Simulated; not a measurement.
**LaGdCl2O2: geometry relaxation (part 1 of 3)**

System: LaGdCl2O2 (P4mm, 6 atoms in the cell).
Method: DFT, PBEsol, plane waves, PAW, Ueff = 6 eV on Gd f, spin-polarised.

The structure derives from a Materials Project entry. Figures and captions count atoms from 1; the log counts them from 0 in places.

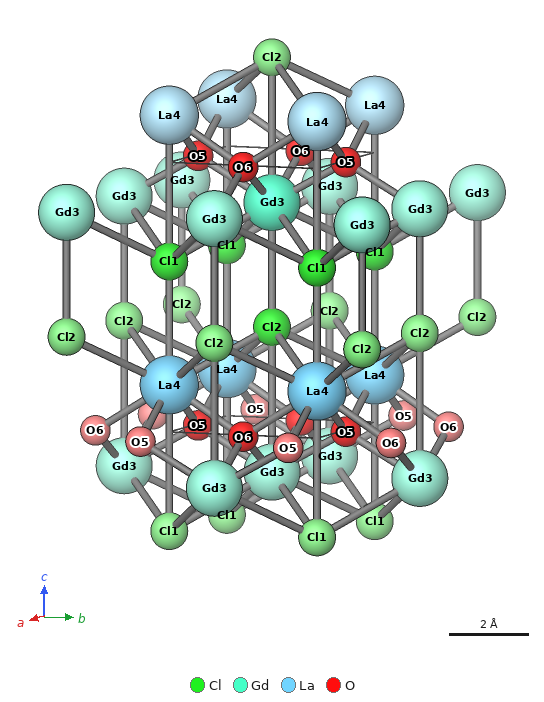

The starting structure (ball-and-stick view of the cell of the calculation, seen slightly off an axis; neighbours outside the cell are drawn fainter; atoms are numbered from 1 in the order of the input). An atom can appear more than once, as a periodic image.

Input:
```yaml
crystal:
  lattice:
    - [4.05937795, 0.0, 0.0]
    - [0.0, 4.05937795, 0.0]
    - [0.0, 0.0, 6.94063475]
  atoms:
    - { symbol: Cl, position: [0.0, 0.0, 0.632127] }
    - { symbol: Cl, position: [0.5, 0.5, 0.371028] }
    - { symbol: Gd, position: [0.5, 0.5, 0.832643], spin: 7.55 }
    - { symbol: La, position: [0.0, 0.0, 0.174701] }
    - { symbol: O, position: [0.5, 0.0, 0.99405] }
    - { symbol: O, position: [0.0, 0.5, 0.99405] }
basis:
  ecutwfc: "40.4 Ry"
kpoints:
  mp_grid: { grid: [6, 6, 4] }
hamiltonian:
  xc: pbesol
  hubbard: { sites: [{ species: Gd, l: f, u_eff: 6.0 }] }
scf:
  occupations: { method: gaussian, width: 0.02 }
  lower_state_search: "off"
output:
  forces: true
  eigenvalues: true
  stress: true
magnetization:
  spin_polarized: true
relax:
  adjacent_minimum: "off"
  f_tol: 0.005
  max_steps: 80
  cell: { stress_tol: 0.05 }
accuracy: low
```

Hardware: 8 threads of AMD EPYC (Zen 5), 32 GiB of memory available, shared host.

Run as:
```bash
dft run input.yaml --threads 8 --pin off --max-ram 14336MiB --backend cpu --events-out ev --progress --plain --runs-dir out
```

What the program printed:
```
The last accepted step is kept in [file] (removed where the run ends without a failure and the disk answers)
Cl: projections on atomic orbitals take those of the free atom [Ne] 3s2 3p5, of charge +0.00 (hamiltonian.pseudopotentials.projection_atoms); the dataset's partial waves leave at most 2.1e-7 of an orbital's norm unspanned inside its sphere
Gd: projections on atomic orbitals take those of the free atom [Kr 4d10] 4f7 5s2 5p6 5d1 6s2, of charge +0.00 (hamiltonian.pseudopotentials.projection_atoms); the dataset's partial waves leave at most 2.5e-4 of an orbital's norm unspanned inside its sphere
La: projections on atomic orbitals take those of the free atom [Kr 4d10] 4f0 5s2 5p6 5d1 6s2, of charge +0.00 (hamiltonian.pseudopotentials.projection_atoms); the dataset's partial waves leave at most 1.9e-5 of an orbital's norm unspanned inside its sphere
O: projections on atomic orbitals take those of the free atom [He] 2s2 2p4, of charge +0.00 (hamiltonian.pseudopotentials.projection_atoms); the dataset's partial waves leave at most 1.9e-8 of an orbital's norm unspanned inside its sphere
Engine: dft, x86_64-unknown-linux-gnu
Pseudopotentials: kind: paw
Pseudopotential: Cl, paw, valence charge 7, recommended cutoff 420 eV (normal), Cl.paw
Pseudopotential: Gd, paw, valence charge 18, recommended cutoff 420 eV (normal), Gd.paw
Pseudopotential: La, paw, valence charge 11, recommended cutoff 420 eV (normal), La.paw
Pseudopotential: O, paw, valence charge 6, recommended cutoff 420 eV (normal), O.paw
Functional definition: PBEsol
  exchange = pbesol_x
  correlation = pbesol_c
Crystal: 6 atoms, lattice volume = 114.372 Å³
Basis set: ecut = 549.6700021689576 eV, 3355 PW (Γ), exchange–correlation on 64×64×108 points (8 copies of the dense FFT grid, shifted against one another)
Bands: 38, of which v1, the nominal top of the filled ones, is band 28 counted from 1 (27 counted from 0)
Symmetry: 8 space group operations
Space group: P4mm (ITA 99), of the structure as read, at distance tolerance 4.9e-5 Å
Magnetic group: BNS 99.163 (UNI 823), of the structure as read, at distance tolerance 4.9e-5 Å
k-points: 30 of 144 (time reversal used)
Non-local potential: Cl, projectors of the file, l = 0: 2, l = 1: 2, l = 2: 2
Non-local potential: Gd, projectors of the file, l = 0: 3, l = 1: 2, l = 2: 2, l = 3: 3
Non-local potential: La, projectors of the file, l = 0: 3, l = 1: 2, l = 2: 2, l = 3: 3
Non-local potential: O, projectors of the file, l = 0: 2, l = 1: 2, l = 2: 1
PAW form: soft (Blöchl's): semilocal exchange-correlation on the pseudo side does not see the compensation charge
PAW frozen core: Cl, regenerated for the run's functional, and the local potential with it (the file was generated under x = pbe(κ = 0.804, μ = 0.2195149727645171), c = pbe(β = 0.06672455060314922))
PAW frozen core: Gd, regenerated for the run's functional, and the local potential with it (the file was generated under x = pbe(κ = 0.804, μ = 0.2195149727645171), c = pbe(β = 0.06672455060314922))
PAW frozen core: La, regenerated for the run's functional, and the local potential with it (the file was generated under x = pbe(κ = 0.804, μ = 0.2195149727645171), c = pbe(β = 0.06672455060314922))
PAW frozen core: O, regenerated for the run's functional, and the local potential with it (the file was generated under x = pbe(κ = 0.804, μ = 0.2195149727645171), c = pbe(β = 0.06672455060314922))
PAW one-centre angular grid: Cl, 110 points (default); XC on 64 Gauss nodes
PAW one-centre angular grid: Gd, 590 points (default); XC on 64 Gauss nodes
PAW one-centre angular grid: La, 590 points (default); XC on 64 Gauss nodes
PAW one-centre angular grid: O, 110 points (default); XC on 64 Gauss nodes
Initial density: superposition of atomic densities (chi_scale 0.1, normalization cell, long waves kept (reshape's long-wave potential 0.05 eV rms))
Starting moments: Σ|m| = 7.55 μB on 1 of 6 sites
Initial wavefunctions: pseudopotential atomic-orbital guess
Functional: x = pbesol(κ = 0.804, μ = 0.12345679012345678), c = pbesol(β = 0.046)
SCF iter   1: F=—  HF=-18645.927291 eV  |F-HF|=—  |Δ(HF+E_count)|=         —  Δρ=1.37e-1 (↑1.37e-1 ↓1.18e-1)  dr2=2.01e1  dr2_m=1.56e1  M=6.985 μB ∫|m|=7.134 μB  β_m=1.00  ethr=3.10e-3  ⟨swp⟩=6.4  Hψ=8252  notcnv=0
preconditioner: auto → Resta (q_TF=auto, 2.415 Å⁻¹)  ε∞=7.1  [insulator: Δε(μ)=0.066 eV  Ē_g=9.745 eV  σ=0.020 eV  W_gap=0.51  n_scr=36 (ndim 8)  ℏωp=24.1 eV  f_vac=0.000  D(μ)=2.63/eV (n_scr^D=16)  ε∞_Penn≈7.1]
spin=Collinear: Resta preconditioning applied to the charge; magnetization (m = ρ↑ − ρ↓) channel mixes plain (no charge-response kernel on spin).
SCF iter   2: F=—  HF=-18642.378759 eV  |F-HF|=—  |Δ(HF+E_count)|=    3.55e0  Δρ=3.80e-2 (↑2.95e-2 ↓3.80e-2)  dr2=3.76e0  dr2_m=8.88e-1  M=7.000 μB ∫|m|=7.163 μB  β_m=1.00  ethr=3.10e-3  ⟨swp⟩=4.3  Hψ=6014  notcnv=0  defer=131
SCF iter   3: F=—  HF=-18643.122512 eV  |F-HF|=—  |Δ(HF+E_count)|=   7.44e-1  Δρ=1.13e-2 (↑1.13e-2 ↓1.04e-2)  dr2=1.38e0  dr2_m=6.86e-3  M=7.000 μB ∫|m|=7.125 μB  β_m=1.00  ethr=3.10e-3  ⟨swp⟩=3.0  Hψ=4232  notcnv=0  defer=156
SCF iter   4: F=—  HF=-18644.578193 eV  |F-HF|=—  |Δ(HF+E_count)|=    1.46e0  Δρ=6.06e-3 (↑6.06e-3 ↓5.59e-3)  dr2=2.93e-1  dr2_m=7.25e-4  M=7.000 μB ∫|m|=7.113 μB  β_m=1.00  ethr=2.50e-3  ⟨swp⟩=4.6  Hψ=4620  notcnv=0  defer=166
SCF iter   5: F=—  HF=-18645.347688 eV  |F-HF|=—  |Δ(HF+E_count)|=   7.69e-1  Δρ=5.09e-3 (↑5.09e-3 ↓4.14e-3)  dr2=8.29e-2  dr2_m=1.62e-3  M=7.000 μB ∫|m|=7.116 μB  β_m=0.30  ethr=5.34e-4  ⟨swp⟩=6.1  Hψ=6882  notcnv=0  defer=154
Mixer restart at iter 5: flushing history
spin-set hold released at iteration 5 (site moments contracting): the magnetisation degrees of freedom join the quasi-Newton model from the next iteration; the mixer history was flushed
SCF iter   6: F=—  HF=-18645.704908 eV  |F-HF|=—  |Δ(HF+E_count)|=   3.57e-1  Δρ=3.48e-3 (↑3.48e-3 ↓2.66e-3)  dr2=3.35e-2  dr2_m=1.11e-3  M=7.000 μB ∫|m|=7.116 μB  β_m=0.65  ethr=1.51e-4  ⟨swp⟩=4.1  Hψ=5050  notcnv=0  defer=152
SCF iter   7: F=—  HF=-18646.075842 eV  |F-HF|=—  |Δ(HF+E_count)|=   3.71e-1  Δρ=2.18e-3 (↑2.18e-3 ↓1.32e-3)  dr2=9.43e-3  dr2_m=8.77e-4  M=7.000 μB ∫|m|=7.114 μB  β_m=0.55  ethr=6.09e-5  ⟨swp⟩=7.0  Hψ=6238  notcnv=0  defer=172
SCF iter   8: F=—  HF=-18646.070659 eV  |F-HF|=—  |Δ(HF+E_count)|=   5.18e-3  Δρ=5.10e-4 (↑5.10e-4 ↓4.72e-4)  dr2=3.86e-4  dr2_m=1.63e-4  M=7.000 μB ∫|m|=7.116 μB  β_m=0.71  ethr=1.71e-5  ⟨swp⟩=4.6  Hψ=4978  notcnv=0  defer=203
SCF iter   9: F=—  HF=-18646.070937 eV  |F-HF|=—  |Δ(HF+E_count)|=   2.78e-4  Δρ=2.17e-4 (↑1.86e-4 ↓2.17e-4)  dr2=1.22e-4  dr2_m=1.37e-5  M=7.000 μB ∫|m|=7.116 μB  β_m=0.82  ethr=7.01e-7  ⟨swp⟩=2.8  Hψ=4635  notcnv=0  defer=205
SCF iter  10: F=—  HF=-18646.071018 eV  |F-HF|=—  |Δ(HF+E_count)|=   8.06e-5  Δρ=1.16e-4 (↑1.16e-4 ↓9.99e-5)  dr2=4.84e-5  dr2_m=8.35e-7  M=7.000 μB ∫|m|=7.116 μB  β_m=0.74  ethr=2.22e-7  ⟨swp⟩=2.3  Hψ=3821  notcnv=0  defer=205
SCF iter  11: F=—  HF=-18646.071021 eV  |F-HF|=—  |Δ(HF+E_count)|=   3.23e-6  Δρ=2.95e-5 (↑2.95e-5 ↓2.67e-5)  dr2=6.47e-6  dr2_m=1.27e-7  M=7.000 μB ∫|m|=7.116 μB  β_m=0.87  ethr=8.81e-8  ⟨swp⟩=2.1  Hψ=3966  notcnv=0  defer=205
SCF iter  12: F=—  HF=-18646.071024 eV  |F-HF|=—  |Δ(HF+E_count)|=   2.56e-6  Δρ=7.28e-6 (↑6.53e-6 ↓7.28e-6)  dr2=4.95e-7  dr2_m=7.86e-9  M=7.000 μB ∫|m|=7.116 μB  β_m=0.93  ethr=1.18e-8  ⟨swp⟩=2.0  Hψ=3360  notcnv=0  defer=205
iter 13 did not close the SCF: its close was put off until two iterations running show no level that it waits for move by more than its bar (scf_convergence_deferred on its scf_iter line)
SCF iter  13: F=-18646.071024 eV  HF=-18646.071024 eV  |F-HF|=2.73e-8  |Δ(HF+E_count)|=   3.38e-8  Δρ=1.63e-6 (↑1.63e-6 ↓1.58e-6)  dr2=2.93e-8  dr2_m=2.86e-10  M=7.000 μB ∫|m|=7.116 μB  β_m=0.97  ethr=1.82e-10  ⟨swp⟩=13.9  Hψ=14574  notcnv=0
iter 14 did not close the SCF: its close was put off until two iterations running show no level that it waits for move by more than its bar (scf_convergence_deferred on its scf_iter line)
SCF iter  14: F=-18646.071024 eV  HF=-18646.071024 eV  |F-HF|=2.44e-10  |Δ(HF+E_count)|=   9.60e-9  Δρ=4.28e-7 (↑4.28e-7 ↓3.27e-7)  dr2=7.76e-10  dr2_m=1.15e-11  M=7.000 μB ∫|m|=7.116 μB  β_m=0.98  ethr=5.32e-11  ⟨swp⟩=3.1  Hψ=7943  notcnv=0
SCF iter  15: F=-18646.071024 eV  HF=-18646.071024 eV  |F-HF|=1.82e-11  |Δ(HF+E_count)|=  2.55e-11  Δρ=1.36e-7 (↑1.27e-7 ↓1.36e-7)  dr2=9.81e-11  dr2_m=1.00e-12  M=7.000 μB ∫|m|=7.116 μB  ethr=1.41e-12  ⟨swp⟩=1.1  Hψ=6248  notcnv=0
SCF 1 converged in 15 iterations: F = -18646.071024 eV  dr2 = 9.81e-11
  greatest PAW one-centre occupation: 0.998 electrons in one spin orbital (limit 2), on the Gd atom at site 2 (counted from 0), in its partial waves of l = 0
relax step   1: F+E_penalty+E_count = -18646.07102366 eV  Δ(F+E_penalty+E_count) = +0.000e0 eV  max|allowed force component| = 3.680e-1 eV/Å  Δτ_max = 0.0000 Å  P = -4.803 GPa  Ω = 114.372 Å³  (15 SCF iters, dr2 threshold 1.00e-7 eV, accepted)
Crystal: 6 atoms, lattice volume = 104.869 Å³
Basis set: ecut = 549.6700021689576 eV, 3065 PW (Γ), exchange–correlation on 64×64×108 points (8 copies of the dense FFT grid, shifted against one another)
Initial density: handed on by an earlier stage of this run
Starting moments: Σ|m| = 7.55 μB on 1 of 6 sites; this step starts from the density that it was given
Initial wavefunctions: those handed on with the density
iter 1 solved again at ethr=2.59e-4 eV; its pass at ethr=3.10e-3 eV (dr2=1.42e-1 eV) is discarded
SCF iter   1: F=—  HF=-18646.126236 eV  |F-HF|=—  |Δ(HF+E_count)|=         —  Δρ=1.34e-2 (↑1.12e-2 ↓1.34e-2)  dr2=1.43e-1  dr2_m=1.30e-1  M=7.000 μB ∫|m|=7.135 μB  β_m=0.30  ethr=2.59e-4  ⟨swp⟩=1.3  Hψ=12953  notcnv=0
preconditioner: auto → Resta (q_TF=auto, 2.450 Å⁻¹)  ε∞=4.9  [insulator: Δε(μ)=3.982 eV  Ē_g=13.115 eV  σ=0.020 eV  W_gap=1.00  n_scr=28 (ndim 8)  ℏωp=25.9 eV  f_vac=0.000  D(μ)=0.00/eV (n_scr^D=0)  ε∞_Penn≈4.9]
spin=Collinear: Resta preconditioning applied to the charge; magnetization (m = ρ↑ − ρ↓) channel mixes plain (no charge-response kernel on spin).
SCF iter   2: F=—  HF=-18646.123855 eV  |F-HF|=—  |Δ(HF+E_count)|=   2.38e-3  Δρ=9.43e-3 (↑8.00e-3 ↓9.43e-3)  dr2=5.54e-2  dr2_m=6.87e-2  M=7.000 μB ∫|m|=7.129 μB  β_m=0.59  ethr=2.59e-4  ⟨swp⟩=2.8  Hψ=3940  notcnv=0
SCF iter   3: F=—  HF=-18646.134105 eV  |F-HF|=—  |Δ(HF+E_count)|=   1.02e-2  Δρ=2.20e-3 (↑2.05e-3 ↓2.20e-3)  dr2=1.26e-2  dr2_m=1.99e-3  M=7.000 μB ∫|m|=7.112 μB  β_m=0.57  ethr=1.01e-4  ⟨swp⟩=4.0  Hψ=5426  notcnv=0  defer=2
SCF iter   4: F=—  HF=-18646.132153 eV  |F-HF|=—  |Δ(HF+E_count)|=   1.95e-3  Δρ=4.82e-4 (↑4.10e-4 ↓4.82e-4)  dr2=1.01e-3  dr2_m=1.82e-5  M=7.000 μB ∫|m|=7.108 μB  β_m=0.74  ethr=2.28e-5  ⟨swp⟩=3.1  Hψ=4454  notcnv=0  defer=128
SCF iter   5: F=—  HF=-18646.132000 eV  |F-HF|=—  |Δ(HF+E_count)|=   1.53e-4  Δρ=1.70e-4 (↑1.70e-4 ↓1.34e-4)  dr2=1.01e-4  dr2_m=7.97e-6  M=7.000 μB ∫|m|=7.105 μB  β_m=0.85  ethr=1.83e-6  ⟨swp⟩=2.6  Hψ=3928  notcnv=0  defer=165
SCF iter   6: F=—  HF=-18646.132017 eV  |F-HF|=—  |Δ(HF+E_count)|=   1.65e-5  Δρ=4.36e-5 (↑4.36e-5 ↓3.33e-5)  dr2=7.48e-6  dr2_m=1.60e-7  M=7.000 μB ∫|m|=7.104 μB  β_m=0.74  ethr=1.84e-7  ⟨swp⟩=2.3  Hψ=3864  notcnv=0  defer=165
SCF iter   7: F=—  HF=-18646.132014 eV  |F-HF|=—  |Δ(HF+E_count)|=   3.19e-6  Δρ=1.91e-5 (↑1.91e-5 ↓1.44e-5)  dr2=8.93e-7  dr2_m=4.84e-8  M=7.000 μB ∫|m|=7.104 μB  β_m=0.80  ethr=1.36e-8  ⟨swp⟩=2.5  Hψ=4223  notcnv=0  defer=165
iter 8 did not close the SCF: its close was put off until two iterations running show no level that it waits for move by more than its bar (scf_convergence_deferred on its scf_iter line)
SCF iter   8: F=-18646.132014 eV  HF=-18646.132014 eV  |F-HF|=6.79e-8  |Δ(HF+E_count)|=   5.00e-7  Δρ=4.21e-6 (↑3.77e-6 ↓4.21e-6)  dr2=6.45e-8  dr2_m=1.97e-9  M=7.000 μB ∫|m|=7.104 μB  β_m=0.90  ethr=1.09e-9  ⟨swp⟩=10.1  Hψ=10774  notcnv=0
iter 9 did not close the SCF: its close was put off until two iterations running show no level that it waits for move by more than its bar (scf_convergence_deferred on its scf_iter line)
SCF iter   9: F=-18646.132014 eV  HF=-18646.132014 eV  |F-HF|=3.25e-9  |Δ(HF+E_count)|=   7.87e-8  Δρ=1.01e-6 (↑1.01e-6 ↓9.61e-7)  dr2=4.30e-9  dr2_m=7.47e-11  M=7.000 μB ∫|m|=7.104 μB  β_m=0.95  ethr=1.17e-10  ⟨swp⟩=1.8  Hψ=6491  notcnv=0
SCF iter  10: F=-18646.132014 eV  HF=-18646.132014 eV  |F-HF|=1.46e-11  |Δ(HF+E_count)|=   4.43e-9  Δρ=1.98e-7 (↑1.98e-7 ↓1.96e-7)  dr2=1.73e-10  dr2_m=9.26e-13  M=7.000 μB ∫|m|=7.104 μB  ethr=7.82e-12  ⟨swp⟩=1.0  Hψ=6332  notcnv=0
the search or the solves at the SCF's close seem to have found levels that the self-consistency loop had missed (the run counts 4). By its estimate they hold under 1e-12 electrons; where the run keeps them, the occupations were computed again with them
SCF 2 converged in 10 iterations: F = -18646.132014 eV  dr2 = 1.73e-10
  greatest PAW one-centre occupation: 0.999 electrons in one spin orbital (limit 2), on the Gd atom at site 2 (counted from 0), in its partial waves of l = 0
relax step   2: F+E_penalty+E_count = -18646.13201431 eV  Δ(F+E_penalty+E_count) = -6.099e-2 eV  max|allowed force component| = 4.499e-1 eV/Å  Δτ_max = 0.0208 Å  P = +3.476 GPa  Ω = 104.869 Å³  energy of the carried Pulay correction = +5.022e-4 eV  (10 SCF iters, dr2 threshold 6.00e-7 eV, accepted)
Crystal: 6 atoms, lattice volume = 108.127 Å³
Basis set: ecut = 549.6700021689576 eV, 3153 PW (Γ), exchange–correlation on 64×64×108 points (8 copies of the dense FFT grid, shifted against one another)
iter 1 solved again at ethr=5.05e-5 eV; its pass at ethr=3.10e-3 eV (dr2=2.78e-2 eV) is discarded
```

Cost: the run behind this (6 atoms in its input) took 18 s of wall time on 8 threads of AMD EPYC 9R45 (Zen 5). The machine was shared, and the program was a development build.
